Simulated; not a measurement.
# Relaxation around Se on the N site in Al₃GaN₄

Se on the N site in Al₃GaN₄, a crystal with space group Pm: charge state +1, in a supercell of 32 atoms. The atoms were relaxed with r²SCAN.

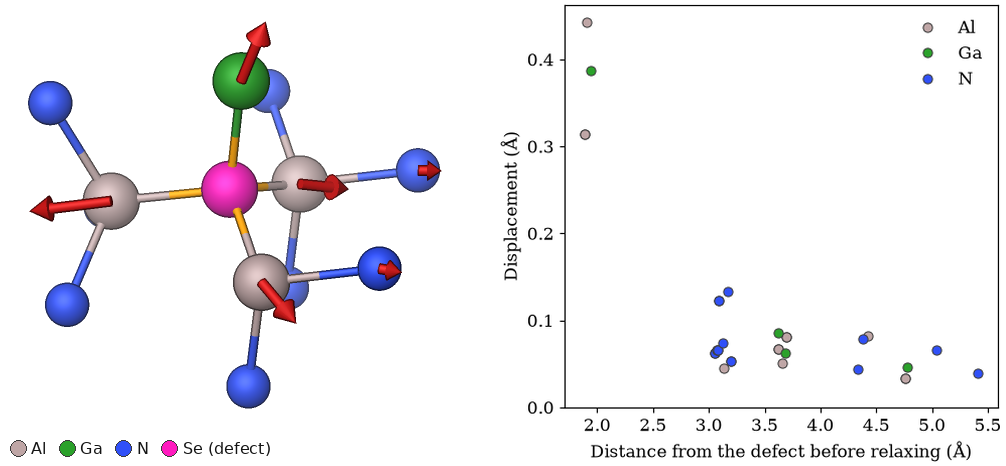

Left: the surroundings of the defect before relaxing, with arrows 3 times as long as the displacements. Right: how far each other atom moves.

The nearest neighbours of the Se atom are three Al and one Ga. Their distance from it grows from 1.91 to 2.26 Å on average. The largest displacement of another atom is 0.44 Å; beyond 3.1 Å, half the shortest distance between a defect and its periodic image, no atom moves by more than 0.14 Å.

Run time: 42 s on 4 threads of Intel Xeon Platinum 8488C (Sapphire Rapids), shared host (relaxation of atoms, r2SCAN, Al12Ga4SeN15, 32 atoms, charge +1, k-mesh 2×2×2, cutoff 500 eV).
